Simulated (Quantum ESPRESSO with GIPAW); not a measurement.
# InF₃: ¹⁹F shift tensor and powder pattern

InF₃ in the trigonal space group R3̄c. The magnetic shielding tensors come from a GIPAW calculation (PBEsol, Quantum ESPRESSO), after the atoms had been relaxed in the given cell. Shifts (zero: CFCl₃) follow from the shieldings by a line fitted to 13 measured values of other solids, which scatter about it by 6.7 ppm. The plot shows what the F site would give in a powder that doesn't spin, from the shielding tensor alone; couplings to other nuclei are left out, and 1.0 ppm of broadening is added. The tensor is scaled by the slope of the line, as the shift is.

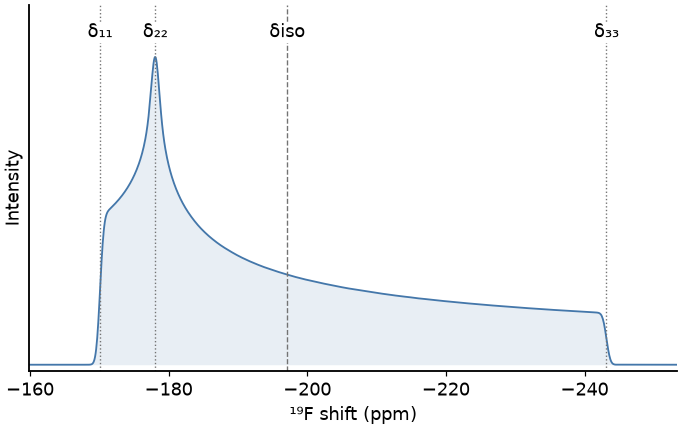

Each F atom has two In at 2.08 Å. The pattern begins at δ₁₁ = −170.1 ppm, peaks at δ₂₂ = −178.1 ppm and ends at δ₃₃ = −243.2 ppm: the shifts with the field along each of the tensor's own axes. The span is 73.1 ppm and the skew 0.78; the mean of the three, −197.1 ppm, is where the line stands under fast magic-angle spinning. Spin–orbit coupling, which In would call for, is left out.

Measured cost of this study's runs, whether or not they are used above (PBEsol, InF3, 8 atoms, k-mesh 5×5×5, cutoff 55 Ry), all on 4 MPI ranks of Intel Xeon at 2.70GHz, shared host:

| program | run | wall time |
| --- | --- | --- |
| Quantum ESPRESSO's pw.x | SCF | 43 s |
| Quantum ESPRESSO's gipaw.x | NMR shieldings | 12 min |

Each time is that of one step. Some steps read the files of earlier runs, which need not all be listed here.

[This study's Quantum ESPRESSO runs used a patched development version (8.0dev).]
